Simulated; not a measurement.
# The substitutional impurity Ga_C in C (Fd-3m) at charge +1

Wanted: the geometry of Ga_C at charge +1 in C (Fd-3m), and the states that it brings. We take a cell of 128 host atoms with 1 C taken out and 1 Ga put in.

Calculated with an electronic-structure code; plane-wave PAW DFT, PBEsol; relaxation and single points of a defect supercell at fixed charge in a uniform background.

### Step 1. The structure

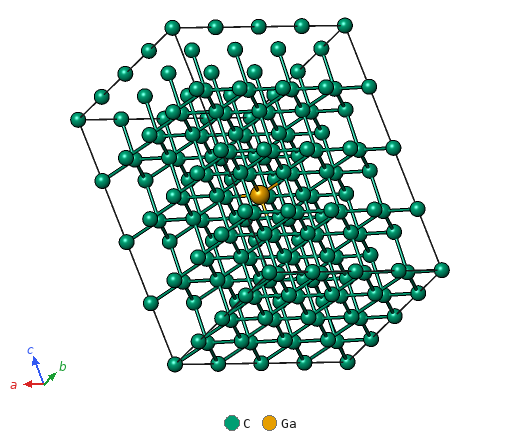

The starting structure, seen slightly off an axis (carbon teal, gallium orange). Bonds to atoms that aren't drawn are left out. Some periodic images of atoms are drawn too.

The cell holds 128 atoms: 127 C and 1 Ga. Cell: a = 10.052 Å, b = 10.052 Å, c = 10.052 Å, α = 60.0°, β = 60.0°, γ = 60.0°. It derives from C (space group Fd-3m). Nearest the centre at fractional (0.500, 0.500, 0.500): Ga85 at 0.00 Å, C86 at 1.54 Å, C54 at 1.54 Å, C78 at 1.54 Å, C84 at 1.54 Å, C83 at 2.51 Å, C93 at 2.51 Å, C87 at 2.51 Å. The cell carries charge +1.

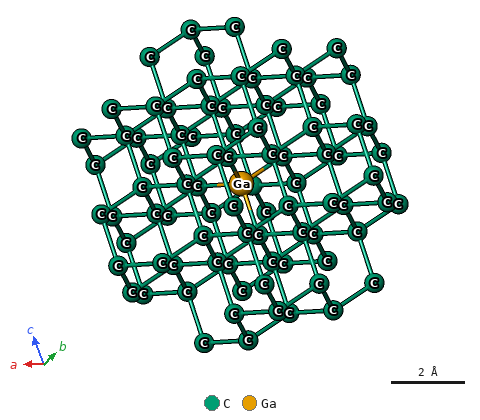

The atoms within 5 Å of the centre.

Known beforehand: the electronic dielectric constant, 5.87, and the static one, 5.87, from a response run on this crystal (DFPT, PBEsol) at that run's own cell.

The cell's shortest repeat is 10.1 Å.

### Step 2. Geometry, PBEsol

Each atom starts 0.05 Å or so off its site in a random direction: a symmetric start keeps its symmetry, and would miss off-centre moves and Jahn–Teller distortions. Forces are taken at one point at (¼, ¼, ¼). The cell holds 1 electron fewer than the neutral one, with a uniform background that keeps it neutral on the whole.

A first try with fixed occupations did not converge (60 cycles in all, 48 s). This run has a Fermi–Dirac width of 0.01 eV.

Contents of qp1.relax_smeared/input.yaml:

```yaml
crystal:
  lattice:
    - [0.0, 7.107606, 7.107606]
    - [7.107606, 0.0, 7.107606]
    - [7.107606, 7.107606, 0.0]
  atoms:
    - { symbol: C, position: [0.0, 0.0, 0.0] }
    - { symbol: C, position: [0.0625, 0.0625, 0.0625] }
[... 19 atom lines left out ...]
    - { symbol: C, position: [0.0625, 0.5625, 0.5625] }
[... 1 atom line left out ...]
    - { symbol: C, position: [0.0625, 0.5625, 0.8125] }
[... 5 atom lines left out ...]
    - { symbol: C, position: [0.0625, 0.8125, 0.5625] }
[... 15 atom lines left out ...]
    - { symbol: C, position: [0.3125, 0.3125, 0.5625] }
    - { symbol: C, position: [0.25, 0.25, 0.75] }
    - { symbol: C, position: [0.3125, 0.3125, 0.8125] }
[... 3 atom lines left out ...]
    - { symbol: C, position: [0.3125, 0.5625, 0.3125] }
    - { symbol: C, position: [0.25, 0.5, 0.5] }
    - { symbol: C, position: [0.3125, 0.5625, 0.5625] }
    - { symbol: C, position: [0.25, 0.5, 0.75] }
    - { symbol: C, position: [0.3125, 0.5625, 0.8125] }
[... 2 atom lines left out ...]
    - { symbol: C, position: [0.25, 0.75, 0.25] }
    - { symbol: C, position: [0.3125, 0.8125, 0.3125] }
    - { symbol: C, position: [0.25, 0.75, 0.5] }
    - { symbol: C, position: [0.3125, 0.8125, 0.5625] }
    - { symbol: C, position: [0.25, 0.75, 0.75] }
[... 6 atom lines left out ...]
    - { symbol: C, position: [0.5625, 0.0625, 0.5625] }
[... 1 atom line left out ...]
    - { symbol: C, position: [0.5625, 0.0625, 0.8125] }
[... 3 atom lines left out ...]
    - { symbol: C, position: [0.5625, 0.3125, 0.3125] }
    - { symbol: C, position: [0.5, 0.25, 0.5] }
    - { symbol: C, position: [0.5625, 0.3125, 0.5625] }
    - { symbol: C, position: [0.5, 0.25, 0.75] }
    - { symbol: C, position: [0.5625, 0.3125, 0.8125] }
[... 1 atom line left out ...]
    - { symbol: C, position: [0.5625, 0.5625, 0.0625] }
    - { symbol: C, position: [0.5, 0.5, 0.25] }
    - { symbol: C, position: [0.5625, 0.5625, 0.3125] }
    - { symbol: Ga, position: [0.5, 0.5, 0.5] }
    - { symbol: C, position: [0.5625, 0.5625, 0.5625] }
    - { symbol: C, position: [0.5, 0.5, 0.75] }
    - { symbol: C, position: [0.5625, 0.5625, 0.8125] }
[... 1 atom line left out ...]
    - { symbol: C, position: [0.5625, 0.8125, 0.0625] }
    - { symbol: C, position: [0.5, 0.75, 0.25] }
    - { symbol: C, position: [0.5625, 0.8125, 0.3125] }
    - { symbol: C, position: [0.5, 0.75, 0.5] }
    - { symbol: C, position: [0.5625, 0.8125, 0.5625] }
[... 7 atom lines left out ...]
    - { symbol: C, position: [0.8125, 0.0625, 0.5625] }
[... 4 atom lines left out ...]
    - { symbol: C, position: [0.75, 0.25, 0.25] }
    - { symbol: C, position: [0.8125, 0.3125, 0.3125] }
    - { symbol: C, position: [0.75, 0.25, 0.5] }
    - { symbol: C, position: [0.8125, 0.3125, 0.5625] }
    - { symbol: C, position: [0.75, 0.25, 0.75] }
[... 3 atom lines left out ...]
    - { symbol: C, position: [0.75, 0.5, 0.25] }
    - { symbol: C, position: [0.8125, 0.5625, 0.3125] }
    - { symbol: C, position: [0.75, 0.5, 0.5] }
[... 5 atom lines left out ...]
    - { symbol: C, position: [0.75, 0.75, 0.25] }
[... 4 atom lines left out ...]
    - { symbol: C, position: [0.8125, 0.8125, 0.8125] }
  host:
    repeats: [4, 4, 4]
    atoms:
      - { symbol: C, position: [0.0, 0.0, 0.0] }
      - { symbol: C, position: [0.25, 0.25, 0.25] }
total_charge: 1
basis:
  ecutwfc: 420
  xc_grid: 2
hamiltonian:
  xc: pbesol
kpoints:
  mp_grid: { grid: [1, 1, 1], shift: [0.25, 0.25, 0.25] }
scf:
  occupations: { method: fermi_dirac, width: 0.01 }
  max_iter: 60
output:
  forces: true
  charged_corrections:
    epsilon: 5.87
    static_epsilon: 5.87
    defect_position: [0.5, 0.5, 0.5]
relax:
  f_tol: 0.02
  max_steps: 80
  random_displacement: { amplitude: 0.05, seed: 3444 }
checkpoint:
  write: "../qp1.relax_smeared.run"
  compress: false
  write_wavefunctions: true
  write_every: 100000
```

Started as:

```sh
dft run input.yaml --threads 8 --pin off --max-ram 22609MiB --backend cpu --events-out ev --progress --plain --runs-dir out
```

Numbers of over 12 decimals in the logs are rounded to 6 here.

The log of the run:

```text
[... repeated set-up lines and file paths are left out, and long positions are rounded to six places ...]
Engine: dft, aarch64-unknown-linux-gnu
Pseudopotentials: kind: paw
Pseudopotential: C, paw, valence charge 4, recommended cutoff 420 eV (normal), C.paw
Pseudopotential: Ga, paw, valence charge 13, recommended cutoff 420 eV (normal), Ga.paw
Functional definition: PBEsol
  exchange = pbesol_x
  correlation = pbesol_c
Crystal: 128 atoms, lattice volume = 718.125 Å³
Basis set: ecut = 420 eV, 14163 PW (Γ), exchange–correlation on 144×144×144 points (8 copies of the dense FFT grid, shifted against one another)
Bands: 388, of which v1, the nominal top of the filled ones, is band 260 counted from 1 (259 counted from 0)
Symmetry: 1 space group operations
k-points: 1
Non-local potential: C, projectors of the file, l = 0: 2, l = 1: 2, l = 2: 1
Non-local potential: Ga, projectors of the file, l = 0: 2, l = 1: 2, l = 2: 3, l = 3: 1
PAW form: soft (Blöchl's): semilocal exchange-correlation on the pseudo side does not see the compensation charge
PAW frozen core: C, regenerated for the run's functional, and the local potential with it (the file was generated under x = pbe(κ = 0.804, μ = 0.219515), c = pbe(β = 0.066725))
PAW frozen core: Ga, regenerated for the run's functional, and the local potential with it (the file was generated under x = pbe(κ = 0.804, μ = 0.219515), c = pbe(β = 0.066725))
PAW one-centre angular grid: C, 110 points (default); XC on 64 Gauss nodes
PAW one-centre angular grid: Ga, 590 points (default); XC on 64 Gauss nodes
Initial density: superposition of atomic densities (neutral atoms scaled as one to the charged cell's electrons: chi_scale 0, normalization atom), corrected by the library's trained network
Initial wavefunctions: pseudopotential atomic-orbital guess
Functional: x = pbesol(κ = 0.804, μ = 0.123457), c = pbesol(β = 0.046)
SCF iter   1: F=—  HF=-35055.827804 eV  |F-HF|=—  |Δ(HF+E_count)|=         —  Δρ=8.10e-3  dr2=5.67e-1  ethr=1.77e-3  ⟨swp⟩=6.0  Hψ=1709  notcnv=0  defer=58
preconditioner: auto → Kerker (q_TF=auto, 2.585 Å⁻¹)  [metal: Δε(μ)=0.019 eV  Ē_g=17.063 eV  σ=0.010 eV  W_gap=0.44  n_scr=180 (ndim 8)  ℏωp=31.6 eV  f_vac=0.000  D(μ)=80.34/eV (n_scr^D=1066)]
SCF iter   2: F=—  HF=-35055.741967 eV  |F-HF|=—  |Δ(HF+E_count)|=   8.58e-2  Δρ=4.44e-3  dr2=2.13e-1  ethr=1.09e-4  ⟨swp⟩=2.0  Hψ=455  notcnv=0  defer=118
SCF iter   3: F=—  HF=-35055.691279 eV  |F-HF|=—  |Δ(HF+E_count)|=   5.07e-2  Δρ=2.23e-3  dr2=6.56e-2  ethr=4.10e-5  ⟨swp⟩=2.0  Hψ=519  notcnv=0  defer=118
SCF iter   4: F=—  HF=-35055.685188 eV  |F-HF|=—  |Δ(HF+E_count)|=   6.09e-3  Δρ=6.52e-4  dr2=1.33e-2  ethr=1.26e-5  ⟨swp⟩=3.0  Hψ=288  notcnv=0  defer=118
SCF iter   5: F=—  HF=-35055.683573 eV  |F-HF|=—  |Δ(HF+E_count)|=   1.61e-3  Δρ=5.76e-4  dr2=5.52e-3  ethr=2.56e-6  ⟨swp⟩=2.0  Hψ=522  notcnv=0  defer=118
SCF iter   6: F=—  HF=-35055.681594 eV  |F-HF|=—  |Δ(HF+E_count)|=   1.98e-3  Δρ=2.24e-4  dr2=1.50e-3  ethr=1.06e-6  ⟨swp⟩=2.0  Hψ=636  notcnv=0  defer=118
SCF iter   7: F=—  HF=-35055.681303 eV  |F-HF|=—  |Δ(HF+E_count)|=   2.91e-4  Δρ=8.13e-5  dr2=9.81e-5  ethr=2.89e-7  ⟨swp⟩=2.0  Hψ=513  notcnv=0  defer=118
SCF iter   8: F=—  HF=-35055.681290 eV  |F-HF|=—  |Δ(HF+E_count)|=   1.29e-5  Δρ=4.73e-5  dr2=3.12e-5  ethr=1.89e-8  ⟨swp⟩=2.0  Hψ=513  notcnv=0  defer=118
SCF iter   9: F=—  HF=-35055.681287 eV  |F-HF|=—  |Δ(HF+E_count)|=   3.05e-6  Δρ=4.40e-5  dr2=1.85e-5  ethr=1.92e-9  ⟨swp⟩=4.0  Hψ=919  notcnv=0
SCF iter  10: F=-35055.681283 eV  HF=-35055.681285 eV  |F-HF|=2.57e-6  |Δ(HF+E_count)|=   1.84e-6  Δρ=1.04e-5  dr2=2.90e-6  ethr=1.92e-9  ⟨swp⟩=2.0  Hψ=905  notcnv=0
SCF 1 converged in 10 iterations: F = -35055.681283 eV  dr2 = 2.90e-6
  greatest PAW one-centre occupation: 0.997 electrons in one spin orbital (limit 2), on the Ga atom at site 84 (counted from 0), in its partial waves of l = 2
relax step   1: F+E_penalty+E_count = -35055.68128289 eV  Δ(F+E_penalty+E_count) = +0.000e0 eV  max|allowed force component| = 1.237e1 eV/Å  Δτ_max = 0.0000 Å  (10 SCF iters, dr2 threshold 1.00e-5 eV, accepted)
[... the SCF cycles and remarks between the steps are left out from here to the last step ...]
relax step   2: F+E_penalty+E_count = -35067.93109442 eV  Δ(F+E_penalty+E_count) = -1.225e1 eV  max|allowed force component| = 5.136e0 eV/Å  Δτ_max = 0.1528 Å  (9 SCF iters, dr2 threshold 1.00e-4 eV, accepted)
relax step   3: F+E_penalty+E_count = -35070.67497873 eV  Δ(F+E_penalty+E_count) = -2.744e0 eV  max|allowed force component| = 3.758e0 eV/Å  Δτ_max = 0.2000 Å  (11 SCF iters, dr2 threshold 1.00e-4 eV, accepted)
relax step   4: F+E_penalty+E_count = -35071.15459821 eV  Δ(F+E_penalty+E_count) = -4.796e-1 eV  max|allowed force component| = 5.591e-1 eV/Å  Δτ_max = 0.1726 Å  (10 SCF iters, dr2 threshold 1.00e-4 eV, accepted)
relax step   5: F+E_penalty+E_count = -35069.90256048 eV  Δ(F+E_penalty+E_count) = +1.252e0 eV  max|allowed force component| = 3.627e0 eV/Å  Δτ_max = 0.1302 Å  (7 SCF iters, dr2 threshold 1.95e-5 eV, rejected (line search))
relax step   6: F+E_penalty+E_count = -35071.18601822 eV  Δ(F+E_penalty+E_count) = -3.142e-2 eV  max|allowed force component| = 2.677e-1 eV/Å  Δτ_max = 0.0177 Å  (12 SCF iters, accepted)
relax step   7: F+E_penalty+E_count = -35070.27314957 eV  Δ(F+E_penalty+E_count) = +9.129e-1 eV  max|allowed force component| = 1.992e0 eV/Å  Δτ_max = 0.1000 Å  (7 SCF iters, dr2 threshold 4.48e-6 eV, rejected (line search))
relax step   8: F+E_penalty+E_count = -35071.20229687 eV  Δ(F+E_penalty+E_count) = -1.628e-2 eV  max|allowed force component| = 2.723e-1 eV/Å  Δτ_max = 0.0082 Å  (10 SCF iters, accepted)
relax step   9: F+E_penalty+E_count = -35070.98286569 eV  Δ(F+E_penalty+E_count) = +2.194e-1 eV  max|allowed force component| = 1.626e0 eV/Å  Δτ_max = 0.0488 Å  (6 SCF iters, dr2 threshold 1.70e-5 eV, rejected (line search))
relax step  10: F+E_penalty+E_count = -35071.21437210 eV  Δ(F+E_penalty+E_count) = -1.208e-2 eV  max|allowed force component| = 9.903e-2 eV/Å  Δτ_max = 0.0077 Å  (10 SCF iters, accepted)
relax step  11: F+E_penalty+E_count = -35071.21428184 eV  Δ(F+E_penalty+E_count) = +9.026e-5 eV  max|allowed force component| = 8.661e-2 eV/Å  Δτ_max = 0.0062 Å  (6 SCF iters, dr2 threshold 1.30e-6 eV, rejected (line search))
relax step  12: F+E_penalty+E_count = -35071.21541221 eV  Δ(F+E_penalty+E_count) = -1.040e-3 eV  max|allowed force component| = 1.866e-2 eV/Å  Δτ_max = 0.0030 Å  (6 SCF iters, accepted)
relax step  13: F+E_penalty+E_count = -35071.21545699 eV  Δ(F+E_penalty+E_count) = -4.478e-5 eV  max|allowed force component| = 2.221e-2 eV/Å  Δτ_max = 0.0010 Å  (6 SCF iters, accepted)
SCF iter   1: F=—  HF=-35071.216272 eV  |F-HF|=—  |Δ(HF+E_count)|=         —  Δρ=8.81e-5  dr2=7.31e-5  ethr=8.66e-8  ⟨swp⟩=4.0  Hψ=829  notcnv=0  defer=118
SCF iter   2: F=—  HF=-35071.215487 eV  |F-HF|=—  |Δ(HF+E_count)|=   7.85e-4  Δρ=3.09e-5  dr2=7.56e-6  ethr=1.41e-8  ⟨swp⟩=1.0  Hψ=447  notcnv=0  defer=118
SCF iter   3: F=—  HF=-35071.215485 eV  |F-HF|=—  |Δ(HF+E_count)|=   1.55e-6  Δρ=9.33e-6  dr2=8.84e-7  ethr=1.45e-9  ⟨swp⟩=2.0  Hψ=475  notcnv=0  defer=118
SCF iter   4: F=—  HF=-35071.215485 eV  |F-HF|=—  |Δ(HF+E_count)|=   1.38e-7  Δρ=2.58e-6  dr2=1.22e-7  ethr=1.70e-10  ⟨swp⟩=2.0  Hψ=475  notcnv=0  defer=118
iter 5 did not close the SCF: its close was put off for the readings that it lacked (scf_convergence_deferred on its scf_iter line)
SCF iter   5: F=-35071.215485 eV  HF=-35071.215485 eV  |F-HF|=1.54e-8  |Δ(HF+E_count)|=   1.58e-8  Δρ=1.05e-6  dr2=8.49e-9  ethr=2.35e-11  ⟨swp⟩=2.0  Hψ=492  notcnv=0  defer=118
SCF iter   6: F=-35071.215485 eV  HF=-35071.215485 eV  |F-HF|=1.83e-9  |Δ(HF+E_count)|=   4.03e-9  Δρ=4.03e-7  dr2=1.46e-9  ethr=1.63e-12  ⟨swp⟩=2.0  Hψ=1108  notcnv=0
SCF 14 converged in 6 iterations: F = -35071.215485 eV  dr2 = 1.46e-9
relax step  14: F+E_penalty+E_count = -35071.21548516 eV  Δ(F+E_penalty+E_count) = -2.817e-5 eV  max|allowed force component| = 6.786e-3 eV/Å  Δτ_max = 0.0006 Å  (6 SCF iters, accepted)
NSCF: frozen V_eff on 1 k-points
the band table was solved once a step of the walk had ended and its energy, with any forces and stress, was formed, with the checks that follow a solve (1669 applications of the Hamiltonian). They found nothing against the state; [...]
SCF converged after 6 iterations
Free energy (F): -35071.215485 eV
Harris-Foulkes:  -35071.215485 eV  (|F-HF|=1.83e-9)
Internal energy: -35071.215323 eV  (E = F + TS)
E sigma→0 (E₀):  -35071.215404 eV
Entropy (-TS):   -0.000163 eV (-0.001 meV/atom)
Fermi energy:    13.985737 eV
--- Per-component energies (eV) ---
  E_band       = 2339.619434
  E_kinetic    = 11872.512787
  E_local      = -9568.628158  (includes V_loc(G=0)·N_el)
  E_nonlocal   = 3822.453404
  E_hartree    = 2602.323198
  E_xc         = -6222.900568
  E_vxc        = -7721.983664  (∫ρ·V_xc dr)
  E_paw        = -14057.305412  (= ΣΔE_a)
  E_vpaw       = -1269.383158  (= ΣTr[D̂ρ^β])
  E_aug_tail   = 0.000925  (compensation charges beyond the density's cutoff)
  E_ewald      = -23523.214240
  E_core_change = 3.542742  (= ΣΔE_core)
  E_smearing   = -0.000163  (= −TS)
  E_closure    = 0.000000  (closes the sum)
  E_deformation_potential = 22.051693  (in the stress; not in F)
  Σ components = -35071.215485   (vs F -35071.215485, Δ=0.00e0)
--- Forces (eV/Å), atoms counted from 1 ---
  atom   1  C     -0.00005023     0.00001525    -0.00018539
  atom   2  C      0.00013141    -0.00052373     0.00024589
  [... 51 atoms left out ...]
  atom  54  C     -0.00046657     0.00014122     0.00112165
  [... 22 atoms left out ...]
  atom  77  C      0.00055084     0.00202198    -0.00203410
  atom  78  C     -0.00207725    -0.00152426     0.00571298
  atom  79  C      0.00139134     0.00058488    -0.00097557
  [... 3 atoms left out ...]
  atom  83  C      0.00214434     0.00119440    -0.00278081
  atom  84  C     -0.00678622     0.00026518     0.00506513
  atom  85  Ga     0.00349854     0.00013237    -0.00440977
  atom  86  C     -0.00309917     0.00043504     0.00242465
  [... 4 atoms left out ...]
  atom  91  C      0.00366680     0.00228853    -0.00334199
  [... 1 atom left out ...]
  atom  93  C      0.00075911     0.00064492    -0.00059421
  [... 35 atoms left out ...]
  max |Σ_I F_I| component: 2.31e-5 eV/Å
--- Charged-cell corrections in eV (Makov–Payne, q = +1.000 e, ε = 5.870) ---
  F (periodic)     = -35071.215485  (uncorrected; the corrections below are reported, never added to it)
  E_corr1          = +0.395600  (monopole, q²α_M/2εL)
  F Makov-Payne    = -35070.819885  (F + E_corr1; no measured alignment; for a localised charge, not one spread in a band: unchecked)
  no potential alignment in this run, which stands beside a crystal: run the host's input off dft write-host-input, and read the two finished runs by dft place-levels (neither reads a slab, a wire or a sheet, whose cell leaves a vacuum)
--- Band table (eV) ---
  k-point 0: bands = ["-7.9347", "-7.0692", "-6.5649", "-6.5185", [... 380 left out ...] "24.5641", "24.5850", "24.5943", "24.6366"]
--- Relaxed structure (14 steps of the walk, 10 accepted, 0 SCFs on fresh bases) ---
  F+E_penalty+E_count = -35071.21548516 eV   max|allowed force component| = 6.786e-3 eV/Å
  atoms:
    - { symbol: C, position: [6.131648734237288e-5, -2.7455713561497566e-5, -2.1347494413171788e-5] }
    - { symbol: C, position: [0.062689, 0.062115, 0.062616] }
    [... 51 atoms left out ...]
    - { symbol: C, position: [0.282261, 0.568391, 0.575363] }
    [... 22 atoms left out ...]
    - { symbol: C, position: [0.500286, 0.246237, 0.500208] }
    - { symbol: C, position: [0.572134, 0.279621, 0.572221] }
    - { symbol: C, position: [0.499242, 0.249372, 0.751251] }
    [... 3 atoms left out ...]
    - { symbol: C, position: [0.501540, 0.500949, 0.244021] }
    - { symbol: C, position: [0.575338, 0.568459, 0.282244] }
    - { symbol: Ga, position: [0.498947, 0.505030, 0.498734] }
    - { symbol: C, position: [0.572765, 0.571922, 0.572753] }
    [... 4 atoms left out ...]
    - { symbol: C, position: [0.500909, 0.752935, 0.246495] }
    [... 1 atom left out ...]
    - { symbol: C, position: [0.501741, 0.754232, 0.501631] }
    [... 35 atoms left out ...]
```

Run time: 2.8 min. Hardware: 8 threads of Arm Neoverse V2, shared host; peak memory 2 GiB; 18 min of CPU time.

The steps of the relaxation:

| step | energy less that of the first step (eV) | largest force component (eV/Å) |
| --- | --- | --- |
| 1 | 0.0000 | 12.3670 |
| 2 | -12.2498 | 5.1358 |
| 3 | -14.9937 | 3.7583 |
| 4 | -15.4733 | 0.5591 |
| 5 | -14.2213 | 3.6273 |
| 6 | -15.5047 | 0.2677 |
| 7 | -14.5919 | 1.9915 |
| 8 | -15.5210 | 0.2723 |
| 9 | -15.3016 | 1.6264 |
| 10 | -15.5331 | 0.0990 |
| 11 | -15.5330 | 0.0866 |
| 12 | -15.5341 | 0.0187 |
| 13 | -15.5342 | 0.0222 |
| 14 | -15.5342 | 0.0068 |

Relaxation steps 5, 7, 9, 11 were tried and not accepted.

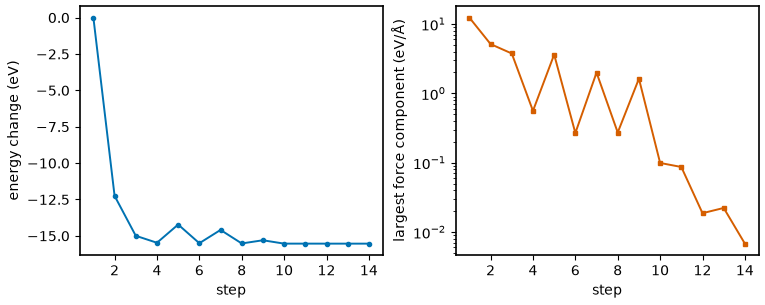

Energy and largest force along the relaxation.

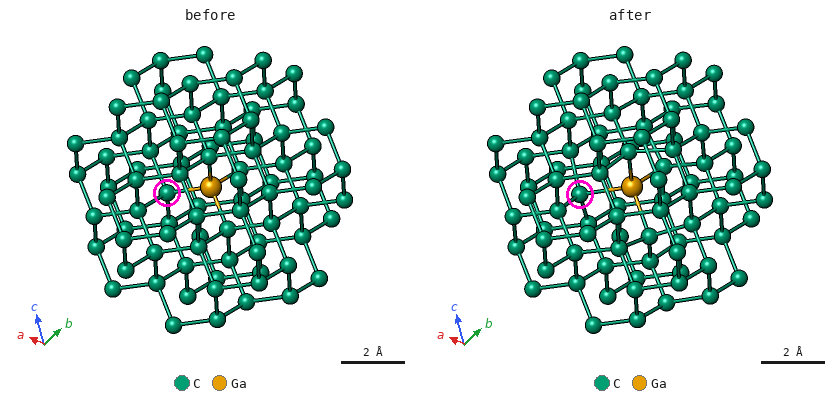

Before and after: the atoms that start within 5 Å of the centre. C78, which moves most, is ringed if it is among them.

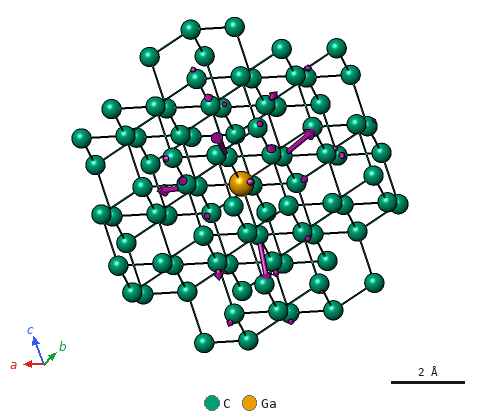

Displacements in the relaxation from the typed sites near the centre, exaggerated; the longest in the cell stands for 0.27 Å.

The atoms that moved most (Å, from the sites as typed, ahead of the random displacement):

| atom | dx | dy | dz | length |
| --- | --- | --- | --- | --- |
| C78 | -0.164 | 0.136 | -0.166 | 0.270 |
| C54 | 0.133 | -0.125 | -0.173 | 0.252 |
| C84 | -0.172 | -0.125 | 0.133 | 0.251 |
| C86 | 0.140 | 0.145 | 0.140 | 0.245 |
| C115 | -0.041 | -0.024 | 0.046 | 0.067 |
| C55 | 0.046 | -0.024 | -0.041 | 0.066 |
| C93 | 0.042 | 0.023 | 0.042 | 0.064 |
| C87 | 0.042 | 0.032 | 0.024 | 0.058 |

The largest force component ends at 0.0068 eV/Å, within the tolerance of 0.02 eV/Å. The energy fell by 15.53 eV, counted from the randomly displaced start.

Neighbours of Ga85 at the end:

| atom | distance (Å) |
| --- | --- |
| C86 | 1.763 |
| C84 | 1.778 |
| C54 | 1.780 |
| C78 | 1.850 |
| C61 | 2.513 |
| C91 | 2.514 |
| C93 | 2.534 |
| C109 | 2.553 |
| C79 | 2.554 |
| C117 | 2.558 |
| C87 | 2.559 |
| C83 | 2.568 |
| C53 | 2.568 |
| C115 | 2.575 |
| C55 | 2.576 |
| C77 | 2.587 |

[end of part 1 of 2]

[Logs are printed without paths, hosts, clocks, repeated set-up lines and the standing remarks that a program may print on its own settings, such as how far it seeks lower states.]

[Hosts, paths, dates, database ids (printed as entryN), source tags and the programs' standing remarks are cut or masked in the printed files.]

[A defect's name tells the site on which it was built; relaxed atoms can leave that site.]

[For some hosts the program warned that the k-mesh of the response run may be too coarse for force constants and the static dielectric constant; such warnings are not shown here.]
